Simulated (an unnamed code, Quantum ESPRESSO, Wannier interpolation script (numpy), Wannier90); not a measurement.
## MgCd: intrinsic spin Hall effect

Wanted: a Wannier model of MgCd with spin–orbit coupling and its spin Hall conductivity.

Calculated with the unnamed code; PBE, plane waves, spinors with spin–orbit coupling; Wannier interpolation.

## 1. Starting point

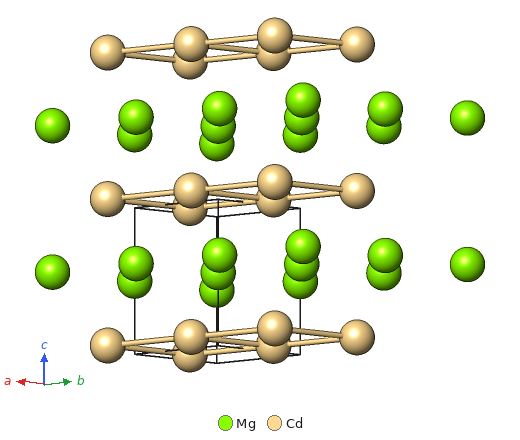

Start, viewed from a free direction; magnesium green, cadmium orange. 2×3×2 cells are drawn. Some periodic images of atoms are drawn too.

The cell is taken from the Materials Project. The cell comes from a database of computed structures and need not be a phase that has been made.

## 2. SCF on spinors

Without spin–orbit coupling the spin Hall conductivity of a non-magnetic crystal vanishes, so the run uses two-component states. It also sets the energy scale for the windows of the Wannier step. A path through the zone is solved too, as a test for the model.

Input file input.yaml:

```yaml
crystal:
  lattice:
    - [3.1683433361, 0.0, 0.0]
    - [-1.5841716681, 2.743865817, 0.0]
    - [0.0, 0.0, 4.93269306]
  atoms:
    - { symbol: Mg, position: [0.0, 0.0, 0.5] }
    - { symbol: Cd, position: [0.66666667, 0.33333333, 0.0] }
kpoints:
  mp_grid: { grid: [8, 8, 4] }
  band_path:
    path:
      - [0.0, 0.0, 0.0]
      - [0.5, 0.0, 0.0]
      - [0.3333333333, 0.3333333333, 0.0]
      - [0.0, 0.0, 0.0]
      - [0.0, 0.0, 0.5]
      - [0.5, 0.0, 0.5]
    npoints: 15
scf:
  occupations: { method: fermi_dirac, width: 0.05 }
  n_extra_bands: 14
  max_iter: 120
hamiltonian:
  xc: pbe
magnetization:
  noncollinear: true
  spin_orbit: true
output:
  write_bands: true
  eigenvalues: true
checkpoint:
  write: ck
```

The run is started by

```bash
$ dft run input.yaml --threads 2 --pin off --max-ram 6144MiB --backend cpu --events-out ev --progress --plain --runs-dir out
```

Numbers of over 12 decimals in the logs are rounded to 6 here.

What it wrote:

```text
scf.n_extra_bands = 14 over 30 filled bands (N_el = 30.0): the run solves 44 bands
Engine: dft, aarch64-unknown-linux-gnu
Pseudopotentials: kind: paw_fr
Pseudopotential: Mg, paw_fr, valence charge 10, recommended cutoff 420 eV (normal), Mg.paw#standard-fr
Pseudopotential: Cd, paw_fr, valence charge 20, recommended cutoff 420 eV (normal), Cd.paw#standard-fr
Functional definition: PBE
  parameter kappa = 0.804
  parameter beta = 0.066725
  exchange = pbe_x(kappa = kappa, mu = beta*pi^2/3)
  correlation = pbe_c(beta = beta)
non-collinear run that drives no moment, with spin-orbit: no starting moment large enough to seed its density (crystal.atoms[].spin), no starting occupations that ask for one, no magnetisation constraint and no magnetic field, so the semilocal B_xc is pinned to zero
Crystal: 2 atoms, lattice volume = 42.882 Å³
Basis set: ecut = 420 eV, 857 PW (Γ)
Bands: 44, of which v1, the nominal top of the filled ones, is band 30 counted from 1 (29 counted from 0)
Symmetry: 12 space group operations + 12 with time reversal
Magnetic group: BNS 187.210 (UNI 1440), of the structure as read, at distance tolerance 3.5e-5 Å
k-points: 30 of 256 (time reversal used)
Projection manifold: j_resolved (fully-relativistic pseudo-atomic orbitals)
Non-local potential: Mg, projectors of the file, l = 0: 3, l = 1: 4, l = 2: 2
Non-local potential: Cd, projectors of the file, l = 0: 3, l = 1: 4, l = 2: 4, l = 3: 2
PAW form: soft (Blöchl's): semilocal exchange-correlation on the pseudo side does not see the compensation charge
PAW one-centre angular grid: Mg, 110 points (default); XC on 96 Gauss nodes
PAW one-centre angular grid: Cd, 590 points (default); XC on 64 Gauss nodes
Initial density: superposition of atomic densities (chi_scale 0.1, normalization cell, long waves kept (reshape's long-wave potential 0.01 eV rms))
Initial wavefunctions: pseudopotential atomic-orbital guess
Functional: x = pbe(κ = 0.804, μ = 0.219515), c = pbe(β = 0.066725)
SCF iter   1: F=—  HF=-10181.608858 eV  |F-HF|=—  |Δ(HF+E_count)|=         —  Δρ=4.57e-2  dr2=1.72e0  dr2_m=0.00e0 (ungated)  ethr=3.10e-3  |M|=0.00e0 ∫|m|=0.00e0 μB  |m|>n=0.0e0 m-floor=0.0e0 τ_xc=0.0e0  β_m=0.30  ⟨swp⟩=7.7  Hψ=6320  notcnv=0  defer=47
preconditioner: auto → none  [insulator: Δε(μ)=0.145 eV  Ē_g=13.084 eV  σ=0.050 eV  W_gap=0.62  n_scr=10 (ndim 8)  ℏωp=21.2 eV  f_vac=0.000  D(μ)=0.98/eV (n_scr^D=2)  ε∞_Penn≈3.6]
SCF iter   2: F=—  HF=-10181.116309 eV  |F-HF|=—  |Δ(HF+E_count)|=   4.93e-1  Δρ=1.42e-2  dr2=6.64e-2  dr2_m=0.00e0 (ungated)  ethr=3.10e-3  |M|=0.00e0 ∫|m|=0.00e0 μB  |m|>n=0.0e0 m-floor=0.0e0 τ_xc=0.0e0  β_m=0.32  ⟨swp⟩=2.7  Hψ=2245  notcnv=0  defer=220
SCF iter   3: F=—  HF=-10181.111967 eV  |F-HF|=—  |Δ(HF+E_count)|=   4.34e-3  Δρ=8.92e-3  dr2=2.04e-2  dr2_m=0.00e0 (ungated)  ethr=2.21e-4  |M|=0.00e0 ∫|m|=0.00e0 μB  |m|>n=0.0e0 m-floor=0.0e0 τ_xc=0.0e0  β_m=0.59  ⟨swp⟩=2.1  Hψ=1742  notcnv=0  defer=220
SCF iter   4: F=—  HF=-10181.113832 eV  |F-HF|=—  |Δ(HF+E_count)|=   1.87e-3  Δρ=9.85e-4  dr2=2.91e-4  dr2_m=0.00e0 (ungated)  ethr=6.80e-5  |M|=0.00e0 ∫|m|=0.00e0 μB  |m|>n=0.0e0 m-floor=0.0e0 τ_xc=0.0e0  β_m=0.57  ⟨swp⟩=3.0  Hψ=2189  notcnv=0  defer=220
SCF iter   5: F=—  HF=-10181.113821 eV  |F-HF|=—  |Δ(HF+E_count)|=   1.10e-5  Δρ=2.44e-4  dr2=1.60e-5  dr2_m=0.00e0 (ungated)  ethr=9.70e-7  |M|=0.00e0 ∫|m|=0.00e0 μB  |m|>n=0.0e0 m-floor=0.0e0 τ_xc=0.0e0  β_m=0.68  ⟨swp⟩=2.4  Hψ=1812  notcnv=0  defer=220
SCF iter   6: F=—  HF=-10181.113830 eV  |F-HF|=—  |Δ(HF+E_count)|=   8.61e-6  Δρ=3.46e-5  dr2=5.46e-7  dr2_m=0.00e0 (ungated)  ethr=5.35e-8  |M|=0.00e0 ∫|m|=0.00e0 μB  |m|>n=0.0e0 m-floor=0.0e0 τ_xc=0.0e0  β_m=0.69  ⟨swp⟩=2.0  Hψ=1244  notcnv=0  defer=220
SCF iter   7: F=-10181.113830 eV  HF=-10181.113830 eV  |F-HF|=3.87e-10  |Δ(HF+E_count)|=   7.33e-8  Δρ=4.67e-6  dr2=7.38e-9  dr2_m=0.00e0 (ungated)  ethr=3.33e-10  |M|=0.00e0 ∫|m|=0.00e0 μB  |m|>n=0.0e0 m-floor=0.0e0 τ_xc=0.0e0  ⟨swp⟩=9.4  Hψ=5291  notcnv=0
SCF 1 converged in 7 iterations: F = -10181.113830 eV  dr2 = 7.38e-9
  greatest PAW one-centre occupation: 1.000 electrons in one spin orbital (limit 2), on the Cd atom at site 1 (counted from 0), in its partial waves of l = 0
NSCF: frozen V_eff on 76 k-points
SCF converged after 7 iterations
Magnetization: |M| = 0.0000 μB,  M = (+0.0000, +0.0000, +0.0000) μB
Absolute magnetization: 0.0000 μB (∫|m|)
  site 0: m = (+0.0000, +0.0000, +0.0000) μB, |m| = 0.0000 μB  (R = 1.27 Å)
  site 1: m = (+0.0000, +0.0000, +0.0000) μB, |m| = 0.0000 μB  (R = 1.27 Å)
Free energy (F): -10181.113830 eV
Harris-Foulkes:  -10181.113830 eV  (|F-HF|=3.87e-10)
Internal energy: -10181.107610 eV  (E = F + TS)
E sigma→0 (E₀):  -10181.110720 eV
Entropy (-TS):   -0.006220 eV (-3.110 meV/atom)
Fermi energy:    10.639097 eV
--- Per-component energies (eV) ---
  E_band       = -786.743106
  E_kinetic    = 580.250266
  E_local      = -4896.447163  (includes V_loc(G=0)·N_el)
  E_nonlocal   = 125.236755
  E_hartree    = 2114.225774
  E_xc         = -206.227968
  E_vxc        = -259.750171  (∫ρ·V_xc dr)
  E_paw        = -4375.459181  (= ΣΔE_a)
  E_vpaw       = -564.485147  (= ΣTr[D̂ρ^β])
  E_aug_tail   = 0.000008  (compensation charges beyond the density's cutoff)
  E_ewald      = -3522.686102
  E_smearing   = -0.006220  (= −TS)
  E_closure    = 0.000000  (closes the sum)
  Σ components = -10181.113830   (vs F -10181.113830, Δ=0.00e0)
--- Band table (eV; the first three rows and the last of 30) ---
  k-point 0: bands = [... 26 lower, 2.3715, 2.3715, 8.6714, 8.6714, 9.8154, 9.8154, 21.1856, 21.1856, ... 10 higher]
  k-point 1: bands = [... 26 lower, 2.7809, 2.7809, 6.3236, 6.3236, 12.8351, 12.8351, 21.4622, 21.4622, ... 10 higher]
  k-point 2: bands = [... 26 lower, 3.6706, 3.6706, 4.6180, 4.6180, 16.1431, 16.1431, 17.9787, 17.9787, ... 10 higher]
  k-point 29: bands = [... 26 lower, 9.9542, 9.9729, 10.1228, 10.1367, 10.3671, 10.3815, 11.4788, 11.4797, ... 10 higher]
```

Wall time 16 s (2 threads of Arm Neoverse V1, shared host); peak memory 0.42 GiB; 32 s of CPU time.

In the SCF lines HF is the Harris–Foulkes energy and dr2 the Hartree energy of the density residual, in eV; the loop may stop once dr2 is under the threshold and the program's other checks hold. Hψ counts applications of the Hamiltonian.

This step gave:

```
Fermi energy : 10.64 eV
```

The run, held to time reversal, converged; its Fermi energy lies at 10.64 eV on this program's zero.

## 3. The Wannier set

Hall sums need up to millions of k-points, far too many to solve directly. Wannier functions carry the Hamiltonian from a coarse mesh to any point. States in the frozen window are kept exactly on the mesh, and the wide outer window gives the s and p orbitals states to project on.

Trial orbitals: Mg 3s, Mg 3p, Cd 5s, Cd 5p and Cd 4d (26 spinor functions). The windows are counted from the Fermi energy of the run before: outer to 32.2 eV above it, frozen to 3.0 eV.

input.yaml, the sections that differ from step 2:

```yaml
kpoints:
  mp_grid: { grid: [8, 8, 4] }
checkpoint:
  read: ck
output:
  wannier:
    kmesh: [5, 5, 3]
    projections:
      - { species: Mg, l: s, shell: 3 }
      - { species: Mg, l: p, shell: 3 }
      - { species: Cd, l: s, shell: 5 }
      - { species: Cd, l: p, shell: 5 }
      - { species: Cd, l: d, shell: 4 }
    seedname: w
    disentanglement:
      window: [0.81, 42.87]
      frozen_window: [0.81, 13.64]
      conv_tol: 1.0e-07
      mix: 1.0
    minimise: true
    conv_tol: 1.0e-05
    max_iter: 1500
    write_tb: true
# crystal, scf, hamiltonian, magnetization: as in step 2
```

What it wrote:

```text
Mg: the file doesn't list 3p, so it is added from the neutral free atom; the dataset's partial waves leave at most 1.8e-2 of an orbital's norm unspanned inside its sphere
Cd: the file doesn't list 5p, so it is added from the neutral free atom; the dataset's partial waves leave at most 1.4e-2 of an orbital's norm unspanned inside its sphere
[...]
Crystal: 2 atoms, lattice volume = 42.882 Å³
Basis set: ecut = 420 eV, 857 PW (Γ)
Bands: 44, of which v1, the nominal top of the filled ones, is band 30 counted from 1 (29 counted from 0)
Symmetry: 12 space group operations + 12 with time reversal
[...]
k-points: 30 of 256 (time reversal used)
Projection manifold: j_resolved (fully-relativistic pseudo-atomic orbitals)
[...]
Stability of the state it starts from, as read at its close in the noncollinear treatment: not read negative (Ritz values of 1 − χ₀K, real part plus size of imaginary part, from 0.97 to 1.1, by its mixing steps under the symmetry group of the SCF that read it)
[...]
iter 1 solved again at ethr=1.42e-7 eV; its pass at ethr=3.10e-3 eV (dr2=4.26e-5 eV) is discarded
SCF iter   1: F=—  HF=-10181.113829 eV  |F-HF|=—  |Δ(HF+E_count)|=         —  Δρ=4.78e-6  dr2=7.54e-9  dr2_m=0.00e0 (ungated)  ethr=1.42e-7  |M|=0.00e0 ∫|m|=0.00e0 μB  |m|>n=0.0e0 m-floor=0.0e0 τ_xc=0.0e0  β_m=0.30  ⟨swp⟩=3.2  Hψ=9761  notcnv=0
eigensolver tolerance schedule: the retry pair's looser diagonalisation over-reported the residual by 5647.66 of it (diagonalisation noise at 0.35 of the residual, at the tolerance the schedule requests for it); recorded, not acted on — ethr = c·dr2/N_el stays at c = 1.0e-1
[...]
spin=Noncollinear: Kerker preconditioning applied to the charge; magnetization (m_x, m_y, m_z) channels mix plain (no charge-response kernel on spin).
SCF iter   2: F=-10181.113830 eV  HF=-10181.113830 eV  |F-HF|=8.00e-11  |Δ(HF+E_count)|=   4.26e-7  Δρ=3.71e-6  dr2=5.06e-9  dr2_m=0.00e0 (ungated)  ethr=2.51e-11  |M|=0.00e0 ∫|m|=0.00e0 μB  |m|>n=0.0e0 m-floor=0.0e0 τ_xc=0.0e0  ⟨swp⟩=5.7  Hψ=4029  notcnv=0
SCF 1 converged in 2 iterations: F = -10181.113830 eV  dr2 = 5.06e-9
[...]
NSCF: frozen V_eff on 14 k-points
the Wannier pass solved 14 of the 75 points of its mesh, and has the states at the others by symmetry: states obtained by the crystal's operations at points that were solved too leave a residual of 7.57e-13 eV (read by the count's bands and the next), within 8.33e-6 eV
[...]
SCF converged after 2 iterations
Magnetization: |M| = 0.0000 μB,  M = (+0.0000, +0.0000, +0.0000) μB
Absolute magnetization: 0.0000 μB (∫|m|)
  site 0: m = (+0.0000, +0.0000, +0.0000) μB, |m| = 0.0000 μB  (R = 1.27 Å)
  site 1: m = (+0.0000, +0.0000, +0.0000) μB, |m| = 0.0000 μB  (R = 1.27 Å)
Free energy (F): -10181.113830 eV
[...]
Internal energy: -10181.107610 eV  (E = F + TS)
E sigma→0 (E₀):  -10181.110720 eV
Entropy (-TS):   -0.006220 eV (-3.110 meV/atom)
Fermi energy:    10.639096 eV
[...]
--- Band table (eV; the first three rows and the last of 30) ---
  k-point 0: bands = [... 26 lower, 2.3715, 2.3715, 8.6714, 8.6714, 9.8154, 9.8154, 21.1856, 21.1856, ... 10 higher]
  k-point 1: bands = [... 26 lower, 2.7809, 2.7809, 6.3236, 6.3236, 12.8351, 12.8351, 21.4622, 21.4622, ... 10 higher]
  k-point 2: bands = [... 26 lower, 3.6706, 3.6706, 4.6180, 4.6180, 16.1431, 16.1431, 17.9787, 17.9787, ... 10 higher]
  k-point 29: bands = [... 26 lower, 9.9542, 9.9729, 10.1228, 10.1367, 10.3671, 10.3815, 11.4788, 11.4797, ... 10 higher]
Wannier search: line search 1 of at most 1500: gauge-dependent spread (as the search counts it) 17.4770715 Å², largest recent change 7.7e0 Å² and fall left 2.1e-1 Å² against conv_tol 1.0e-5 Å², 0 stops escaped
WARN: <dir> by an estimate from the overlaps, the levels of the selected subspace lie 0.054 eV from the frozen bands on average, midway between mesh points. Up to 0.02 eV counts as a good interpolation. More projections, another frozen window or a finer output.wannier.kmesh can bring them closer
WARN: <dir> 124 periodic images of 124 elements of H(R) lie 4.88e-4 to 1.95e-3 Å beyond their element's nearest image, near the 9.77e-4 Å window within which an element is shared among its images; whether they share it moves the interpolated H(k) by 2.6e-2 eV (Frobenius norm, root mean square over the Brillouin zone); at the model's own mesh points H(k) does not change
```

Wall time 41 s (2 threads); peak memory 0.6 GiB.

Read from the output:

* gauge-invariant spread: 25.31 Å²
* total spread: 33.14 Å²
* line searches of the spread: 81
* subspace iterations: 232
* mean miss of frozen states between mesh points: 0.05363 eV

## 4. Berry-phase sums

Now the model is summed over the zone. Several meshes show the convergence; the finer ones use the symmetry of the state to skip equivalent points.

A script picks the subspace from the projections, lowers the spread by a short descent, and takes spin and orbital operators from the orthonormalised projections. Pairs of states closer than 0.02 eV are damped in the spin and orbital sums (the key broadening serves the optics alone). Meshes are rounded to multiples of the Wannier mesh, and the results are averaged over the point group, which imposes its zeros and equalities. The tops of the windows are set anew from the energies on the Wannier mesh. 

Input file berry.in:

```
seed = w
model = projections
fermi_energy = 10.63910
temperature = 300
threads = 2
electrons = 14
meshes = 35 35 21  75 75 45  110 110 66
reduce_mesh = true
outer_window = 0.81 42.27
frozen_window = 0.81 13.64
subspace_iterations = 15
spread_steps = 150
start = atomic
broadening = 0.1
plane = -0.5 -0.5 -0.0  1 0 0  0 1 0
plane_points = 61
node_window = 0.2
node_mesh = 14
bands_file = bands.tsv
path = 0 0 0  0.5 -0 0  0.33333333 0.33333333 0  0 0 0  0 0 0.5  0.5 -0 0.5
check_window = 1.5
```

The run is started by

```bash
$ python berry.py berry.in
```

What it wrote:

```text
Wannier interpolation of Berry-phase quantities

 bands 82, functions 26, k-points 75 (5 5 3), neighbours 8
 states in the outer window: 58 to 64; frozen: 14 to 20
 subspace: Omega_I = 24.6534 A^2 after 15 iterations; least singular value of the projections 1.46e-01; spread descent 150 steps; share on the trial orbitals 0.9873
 total spread 32.5484 A^2
   n      centre (A)                     spread (A^2)
   1    0.6601   -0.3826    2.6315     1.6842
   2    0.6623   -0.3823    2.6277     1.6853
   3    0.0012    0.0011    1.9563     1.7354
   4   -0.0014    0.0011    1.9604     1.7366
   5   -0.6615   -0.3811    2.6290     1.6834
   6   -0.6618   -0.3823    2.6302     1.6805
[...]
sums are averaged over 24 operations of the point group (12 with time reversal)
 Fermi level of the model for 14 electrons at 300 K: 10.4407 eV (-198 meV from the typed one)

 bands on the path within 1.5 eV of the Fermi level: miss against the run's own, r.m.s. 161.7 meV, largest 513 meV (287 levels)
 model ready after 19 s

 anomalous Hall conductivity at the Fermi level (S/cm)
   mesh            T = 0: yz          zx          xy    |  T: yz          zx          xy       seconds   points summed
   35   35   21          0.0         0.0         0.0  |         0.0         0.0         0.0      18.6     25725
   75   75   45          0.0         0.0         0.0  |         0.0         0.0         0.0      11.7     16200
  110  110   66          0.0         0.0         0.0  |         0.0         0.0         0.0      34.2     46800
 mesh 35 35 21: spin Hall z:xy x:yz y:zx    -116.7       1.3       2.0; orbital    -257.5    -610.8    -168.3; Nernst   0.000   0.000   0.000
 mesh 75 75 45: spin Hall z:xy x:yz y:zx    -187.3     -33.0      86.7; orbital    -228.3    -608.9    -196.1; Nernst   0.000   0.000   0.000
 mesh 110 110 66: spin Hall z:xy x:yz y:zx    -178.5     -37.3      76.7; orbital    -235.0    -608.9    -187.6; Nernst   0.000   0.000   0.000
 largest part removed by the averaging on the shifted mesh 35 35 21 (noise of model and mesh): ahc 12, shc 36, ohc 43

 at the Fermi level, T = 300 K: states below 14.000, density of states 0.600 /eV a cell
[...]
plasma energies xx yy zz (eV):    7.075    7.075    7.993
[...]
spin Hall conductivity ((hbar/e) S/cm); rows current, columns field
   x         0.0        0.0        0.0
             0.0        0.0      -37.3
             0.0      -76.7        0.0
   y         0.0        0.0       37.3
             0.0        0.0        0.0
            76.7        0.0        0.0
   z         0.0     -178.5        0.0
           178.5        0.0        0.0
             0.0        0.0        0.0
 orbital (atom-centred) Hall conductivity ((hbar/e) S/cm); rows current, columns field
   x         0.0        0.0        0.0
             0.0        0.0     -608.9
             0.0      187.6        0.0
   y         0.0        0.0      608.9
             0.0        0.0        0.0
          -187.6        0.0        0.0
   z         0.0     -235.0        0.0
           235.0        0.0        0.0
             0.0        0.0        0.0
[...]
curvature map on 61 x 61 points: largest |Omega| x y z (A^2)       19.6       92.4        9.2

 touching points of neighbouring bands within 0.2 eV: 6 found (2 s; the search isn't exhaustive)
    k (fractional)              lower band  E-EF (eV)  Chern number
  -0.0075  -0.0279  -0.0642       15      -0.009 line or unresolved
  -0.2000   0.2000   0.0000       15       0.045 line or unresolved
   0.2000  -0.2000   0.0000       15       0.045 line or unresolved
   0.0000  -0.2000   0.0000       15       0.045 line or unresolved
  -0.2019   0.0141  -0.0007       15       0.019 line or unresolved
   0.3769  -0.1938  -0.0545       13       0.081 line or unresolved

 done after 89 s
```

Run time: 89 s. Hardware: 2 threads; peak memory 0.35 GiB.

The model misses the run's bands near the Fermi energy by more than 50 meV r.m.s. or 400 meV, so its sums are not taken as properties.

This step gave:

```
least singular value of the projections            : 0.1455
miss along the path near the Fermi energy, r.m.s.  : 0.1617 eV
miss along the path near the Fermi energy, largest : 0.5130 eV
```

[end of part 1 of 2]

[Logs and program files are shortened in this print: banners, set-up blocks, solver, clock and traceback lines can be left out without a mark of their own.]

[Logs are printed without paths, hosts, clocks, repeated set-up lines and the standing remarks that a program may print on its own settings, such as how far it seeks lower states.]

[Hosts, paths, dates, database ids (printed as entryN), source tags and the programs' standing remarks are cut or masked in the printed files.]

[Where a cell is said to come from a database of computed structures, the database is the Materials Project.]

[Lattice constants of own cells that a recipe calls measured were typed without a cited source.]

[This study's Quantum ESPRESSO runs used version 7.5.]
